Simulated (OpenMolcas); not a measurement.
Multiconfigurational calculation, with input and output: I²⁺

I²⁺. Computed at this level: state-averaged CASSCF, active space 3 electrons in the shell 5p, basis ANO-R0, X2C scalar Hamiltonian, spin-orbit coupling by RASSI with atomic mean-field integrals (OpenMolcas).

### Summary

- outcome: converged
- lowest level: 5p³ ⁴S°₃/₂
- first excited level: 5p³ ²D°₃/₂, 14,890 cm⁻¹
- energy of the lowest spin-free term: −7111.71065 hartree
- energy of the lowest spin-orbit level: −7111.71499 hartree
- largest spread among components of a term: 0.0 cm⁻¹
- hardware: 1 thread of Intel Xeon @ 2.90GHz (Ice Lake), 360 GiB of memory available, shared host
- wall time: 4.2 s

### Notes

Without dynamic correlation the splittings between terms come out too large, often by 20 to 50 %. Limits: closed s shell leaves the highest p terms too high; only configurations of the active space are included.

### Input file
```
&GATEWAY
Coord
1

I 0.0 0.0 0.0
Basis=ANO-R0
Group=XYZ
NoMove
AngMom=0.0 0.0 0.0
AMFI
&SEWARD
&RASSCF
FileOrb=start.orb
Symmetry=2
Spin=4
nActEl=3 0 0
Inactive=15 9
Ras2=0 3
CIRoot=1 1 1
SDav=1
CIMx=300
Iter=120 100
PrWF=0.3
OrbListing=Nothing
MaxOrb=0
Atom
>>> COPY $Project.JobIph JOB001
&RASSCF
FileOrb=start.orb
Symmetry=2
Spin=2
nActEl=3 0 0
Inactive=15 9
Ras2=0 3
CIRoot=8 8 1
SDav=8
CIMx=300
Iter=120 100
PrWF=0.3
OrbListing=Nothing
MaxOrb=0
Atom
>>> COPY $Project.JobIph JOB002
&RASSI
NrOfJobIphs=2 1 8
1
1 2 3 4 5 6 7 8
IphNames
JOB001
JOB002
EJob
SpinOrbit
DIPRint=1.0
SOCoupling=1000.0
Subsets=2
MEES
Property=10
'ANGMOM' 1 'ANGMOM' 2 'ANGMOM' 3 'MLTPL  1' 1 'MLTPL  1' 2 'MLTPL  1' 3
'AMFI' 1 'AMFI' 2 'AMFI' 3 'MLTPL  2' 6
SOProperty=3
'ANGMOM' 1 'ANGMOM' 2 'ANGMOM' 3
```

The file start.orb holds starting orbitals from an earlier step. A driver script formed the levels outside the program, from RASSI's spin-orbit matrix and the active-space energies, averaged over the components of each term or state.

Run as:
```bash
OMP_NUM_THREADS=1 MOLCAS_MEM=2252 MOLCAS_PROJECT=a pymolcas a.inp > a.log  # once for each step of the input, in one work folder
```

### Log (extracts)
```
--- SEWARD ---
Basis set label: I.ANO-R...5S4P2D.

      Electronic valence basis set:
      ------------------
      Associated Effective Charge  53.000000 au
      Associated Actual Charge     53.000000 au
      Nuclear Model: Finite nucleus - Gaussian distribution
        Gaussian exponent, Xi/bohr**(-2):  1.84442E+08

      Shell  nPrim  nBasis  Cartesian Spherical Contaminant
         s      23       5        X
         p      18       4        X
         d      12       2                 X
                  Relativistic X2C integrals
                  Atomic mean-field integrals
--- RASSCF ---
Wave function specifications:
      -----------------------------

      Number of closed shell electrons          48
      Number of electrons in active shells       3
      Max number of holes in RAS1 space          0
      Max nr of electrons in RAS3 space          0
      Number of inactive orbitals               24
      Number of active orbitals                  3
      Number of secondary orbitals               0
      Spin quantum number                      1.5
      State symmetry                             2
Orbital specifications:
      -----------------------

      Symmetry species                           1   2
                                                ag  au
      Frozen orbitals                            0   0
      Inactive orbitals                         15   9
      Active orbitals                            0   3
      RAS1 orbitals                              0   0
      RAS2 orbitals                              0   3
      RAS3 orbitals                              0   0
      Secondary orbitals                         0   0
      Deleted orbitals                           0   0
      Number of basis functions                 15  12
      Number of CSFs                             1
      Number of root(s) required                 1
      Iter CI   SX   CI       RASSCF       Energy    max ROT     max BLB   max BLB  Level Ln srch  Step   QN
          iter iter root      energy       change     param      element    value   shift minimum  type update
 Nr of preliminary CI iterations:   1
      Total energies have been shifted. Add                -7000.00 au
        1   1    4    1  -111.71050984    0.00E+00  -2.83E-03    7  10 2  1.57E-02*  0.00   0.00    SX    NO
        2   1    4    1  -111.71064867   -1.39E-04* -1.15E-04    7  10 2  6.39E-04*  0.00   0.00    SX    NO
        3   1    3    1  -111.71064891   -2.31E-07* -4.72E-06    7  10 2  2.61E-05   0.00   0.00    SX    NO
        4   1    2    1  -111.71064891   -3.88E-10  -1.94E-07    9  12 2  1.07E-06   0.00   0.00    SX    NO
      Convergence after  4 iterations
        5   1    2    1  -111.71064891    1.09E-11  -1.94E-07    4  10 2  1.08E-07   0.00   0.00    SX    NO
      Natural orbitals and occupation numbers for root  1
      sym 2:   1.000000   1.000000   1.000000
::    RASSCF root number  1 Total energy:  -7111.71064891
--- RASSCF ---
Wave function specifications:
      -----------------------------

      Number of closed shell electrons          48
      Number of electrons in active shells       3
      Max number of holes in RAS1 space          0
      Max nr of electrons in RAS3 space          0
      Number of inactive orbitals               24
      Number of active orbitals                  3
      Number of secondary orbitals               0
      Spin quantum number                      0.5
      State symmetry                             2
Orbital specifications:
      -----------------------

      Symmetry species                           1   2
                                                ag  au
      Frozen orbitals                            0   0
      Inactive orbitals                         15   9
      Active orbitals                            0   3
      RAS1 orbitals                              0   0
      RAS2 orbitals                              0   3
      RAS3 orbitals                              0   0
      Secondary orbitals                         0   0
      Deleted orbitals                           0   0
      Number of basis functions                 15  12
      Number of CSFs                             8
      Number of root(s) required                 8
      Iter CI   SX   CI       RASSCF       Energy    max ROT     max BLB   max BLB  Level Ln srch  Step   QN
          iter iter root      energy       change     param      element    value   shift minimum  type update
 Nr of preliminary CI iterations:   1
      Total energies have been shifted. Add                -7000.00 au
        1   1    2    0  -111.61912679    0.00E+00  -1.18E-03    7  10 2 -6.55E-03*  0.00   0.00    SX    NO
        2   1    2    0  -111.61915111   -2.43E-05* -5.13E-05    7  10 2 -2.84E-04*  0.00   0.00    SX    NO
        3   1    2    0  -111.61915115   -4.56E-08*  2.22E-06    7  10 2 -1.23E-05   0.00   0.00    SX    NO
        4   1    2    0  -111.61915115   -8.00E-11  -9.64E-08    7  10 2 -5.34E-07   0.00   0.00    SX    NO
      Convergence after  4 iterations
        5   1    2    0  -111.61915115   -1.82E-12  -9.64E-08    7  10 2 -2.32E-08   0.00   0.00    SX    NO
      Natural orbitals and occupation numbers for root  1
      sym 2:   1.000000   1.000000   1.000000
      Natural orbitals and occupation numbers for root  2
      sym 2:   1.000000   1.000000   1.000000
      Natural orbitals and occupation numbers for root  3
      sym 2:   1.000000   1.000000   1.000000
::    RASSCF root number  1 Total energy:  -7111.63744582
::    RASSCF root number  2 Total energy:  -7111.63744582
::    RASSCF root number  3 Total energy:  -7111.63744582
::    RASSCF root number  4 Total energy:  -7111.63744582
::    RASSCF root number  5 Total energy:  -7111.63744582
::    RASSCF root number  6 Total energy:  -7111.58866005
::    RASSCF root number  7 Total energy:  -7111.58866005
::    RASSCF root number  8 Total energy:  -7111.58866005
--- RASSI ---
SPIN-FREE ENERGIES:
  (Shifted by EMIN (a.u.) =      -7111.7106489058)

 SF State       Relative EMIN(au)   Rel lowest level(eV)    D:o, cm**(-1)      L_eff

     1             0.0000000000        0.0000000000              0.0000         0.0
     2             0.0732030869        1.9919574725          16066.2205         2.0
     3             0.0732030869        1.9919574725          16066.2205         2.0
     4             0.0732030869        1.9919574725          16066.2205         2.0
     5             0.0732030869        1.9919574725          16066.2205         2.0
     6             0.0732030869        1.9919574725          16066.2205         2.0
     7             0.1219888598        3.3194859828          26773.4600         1.0
     8             0.1219888598        3.3194859828          26773.4600         1.0
     9             0.1219888598        3.3194859828          26773.4600         1.0
     Dipole printing threshold changed to   1.00000000E+00
Eigenvalues of complex Hamiltonian:
   -----------------------------------
  (Shifted by EMIN (a.u.) =      -7111.7106489058)

 SO State       Relative EMIN(au)   Rel lowest level(eV)    D:o, cm**(-1)     J-value

     1            -0.0043370744        0.0000000000              0.0000         1.0
     2            -0.0043370744        0.0000000000              0.0000         1.4
     3            -0.0043370744        0.0000000000              0.0000         1.0
     4            -0.0043370744        0.0000000000              0.0000         1.2
     5             0.0635068469        1.8461271484          14890.0196         1.0
     6             0.0635068469        1.8461271484          14890.0196         1.3
     7             0.0635068469        1.8461271484          14890.0196         1.0
     8             0.0635068469        1.8461271484          14890.0196         1.3
     9             0.0732030869        2.1099752802          17018.0983         1.6
    10             0.0732030869        2.1099752802          17018.0983         2.1
    11             0.0732030869        2.1099752802          17018.0983         1.7
    12             0.0732030869        2.1099752802          17018.0983         2.1
    13             0.0732030869        2.1099752802          17018.0983         2.1
    14             0.0732030869        2.1099752802          17018.0983         2.1
    15             0.1219888598        3.4375037905          27725.3379         0.4
    16             0.1219888598        3.4375037905          27725.3379         0.4
    17             0.1360221743        3.8193697299          30805.2944         1.1
    18             0.1360221743        3.8193697299          30805.2944         1.2
    19             0.1360221743        3.8193697299          30805.2944         1.1
    20             0.1360221743        3.8193697299          30805.2944         1.2
Weights of the five most important spin-orbit-free states for each spin-orbit state.

 SO State  Total energy (au)           Spin-free states, spin, and weights
 -------------------------------------------------------------------------------------------------------
    1        -0.004337       1 1.5  0.9609    9 0.5  0.0224    7 0.5  0.0102    8 0.5  0.0027    2 0.5  0.0009
    2        -0.004337       1 1.5  0.9609    9 0.5  0.0161    8 0.5  0.0143    7 0.5  0.0049    5 0.5  0.0011
    3        -0.004337       1 1.5  0.9609    7 0.5  0.0220    8 0.5  0.0079    9 0.5  0.0054    6 0.5  0.0011
    4        -0.004337       1 1.5  0.9609    8 0.5  0.0223    7 0.5  0.0099    9 0.5  0.0031    6 0.5  0.0010
    5         0.063507       6 0.5  0.2907    3 0.5  0.1831    2 0.5  0.1687    4 0.5  0.1605    5 0.5  0.0560
    6         0.063507       5 0.5  0.2874    4 0.5  0.1812    2 0.5  0.1783    3 0.5  0.1624    9 0.5  0.0584
    7         0.063507       6 0.5  0.2934    3 0.5  0.1805    4 0.5  0.1631    2 0.5  0.1628    5 0.5  0.0592
    8         0.063507       5 0.5  0.2846    4 0.5  0.1824    2 0.5  0.1774    3 0.5  0.1612    9 0.5  0.0578
    9         0.073203       6 0.5  0.5675    4 0.5  0.2223    3 0.5  0.0992    2 0.5  0.0677    5 0.5  0.0432
   10         0.073203       2 0.5  0.4853    3 0.5  0.3593    4 0.5  0.1304    6 0.5  0.0210    5 0.5  0.0041
   11         0.073203       6 0.5  0.5675    4 0.5  0.2210    3 0.5  0.1043    2 0.5  0.0638    5 0.5  0.0435
   12         0.073203       5 0.5  0.5529    4 0.5  0.2475    3 0.5  0.1427    2 0.5  0.0453    6 0.5  0.0117
```

### Spin-orbit levels, grouped by J and assigned

| Configuration | Level | E (cm⁻¹) | LS purity (%) | Landé g |
| --- | --- | --- | --- | --- |
| 5p³ | ⁴S°₃/₂ | 0 | 96 | 1.974 |
| 5p³ | ²D°₃/₂ | 14,890 | 86 | 0.886 |
| 5p³ | ²D°₅/₂ | 17,020 | 100 | 1.200 |
| 5p³ | ²P°₁/₂ | 27,730 | 100 | 0.666 |
| 5p³ | ²P°₃/₂ | 30,810 | 84 | 1.276 |

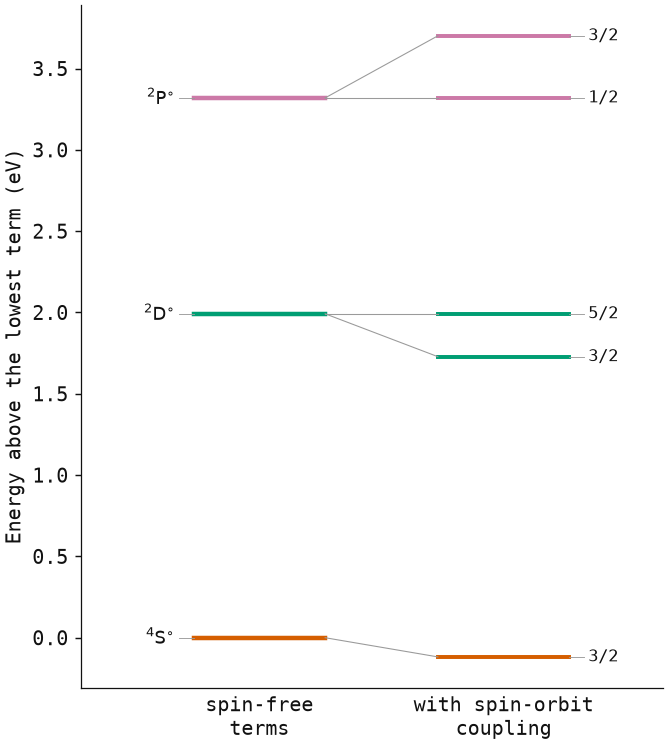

Terms of I III (I²⁺) without and with spin-orbit coupling; numbers at the right are J. ⁴S° (at 0) gives the one level J = 3/2; ²D° (at 1.99 eV) splits over 0.264 eV into J = 3/2, 5/2 from the bottom up (normal); ²P° (at 3.32 eV) splits over 0.382 eV into J = 1/2, 3/2 from the bottom up (normal). The ground level lies 0.118 eV below the lowest term.

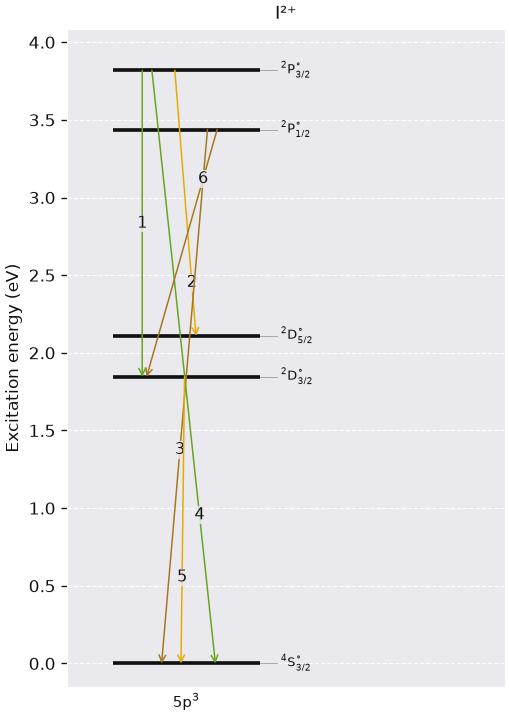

Levels of I²⁺ with 6 numbered transitions. Rates are at computed energies.

| No. | Upper | Lower | Type | λ (vacuum) | A (s⁻¹) |
| --- | --- | --- | --- | --- | --- |
| 1 | 5p³ ²P°₃/₂ | 5p³ ²D°₃/₂ | M1 | 628 nm | 16 |
| 2 | 5p³ ²P°₃/₂ | 5p³ ²D°₅/₂ | M1 | 725 nm | 5.8 |
| 3 | 5p³ ²P°₁/₂ | 5p³ ⁴S°₃/₂ | M1 | 361 nm | 14 |
| 4 | 5p³ ²P°₃/₂ | 5p³ ⁴S°₃/₂ | M1 | 325 nm | 23 |
| 5 | 5p³ ²D°₃/₂ | 5p³ ⁴S°₃/₂ | M1 | 672 nm | 4.3 |
| 6 | 5p³ ²P°₁/₂ | 5p³ ²D°₃/₂ | M1 | 779 nm | 4.8 |

Line 4 has the largest rate; it falls in the ultraviolet region.
